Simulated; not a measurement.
# Electron bands of Cs₃Sn₂Br₇, by element

A slab with the composition Cs₃Sn₂Br₇, 11.7 Å thick; a = 5.833 Å in the plane. Calculated with the r²SCAN functional and spin–orbit coupling (a plane-wave cutoff of 500 eV and 6 × 6 × 1 k-points). The size of the dots shows how much of each state lies on each element, as shares of the weight projected on atoms.

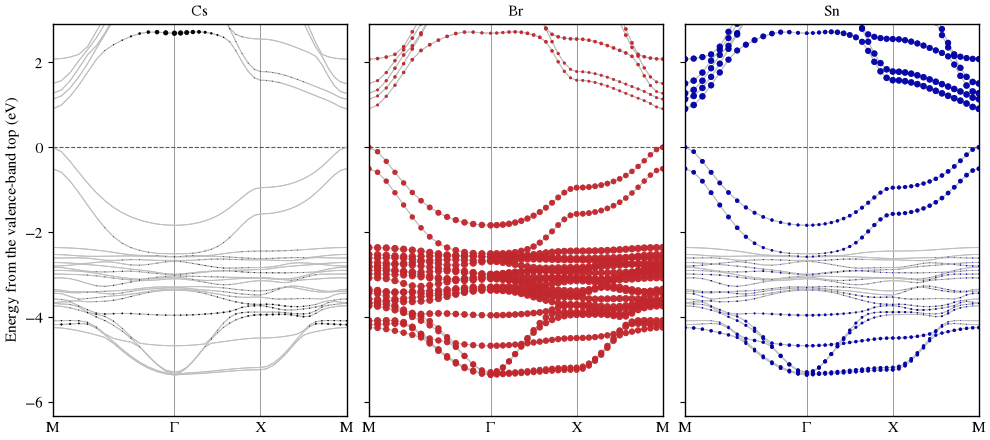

At the valence-band top, at M, 60 % of the weight lies on Br and 40 % on Sn. At the conduction-band bottom, at M, 86 % of the weight lies on Sn and 14 % on Br. Both band edges lie at M on this path. The gap is 0.91 eV and direct on this path, to within 0.01 eV.

Measured cost: 34 min on 4 threads of Intel Xeon at 2.50GHz (Skylake/Cascade Lake), shared host (SCF and bands, r2SCAN, spin-orbit, Cs3Sn2Br7, 12 atoms, k-mesh 6×6×1, cutoff 500 eV).
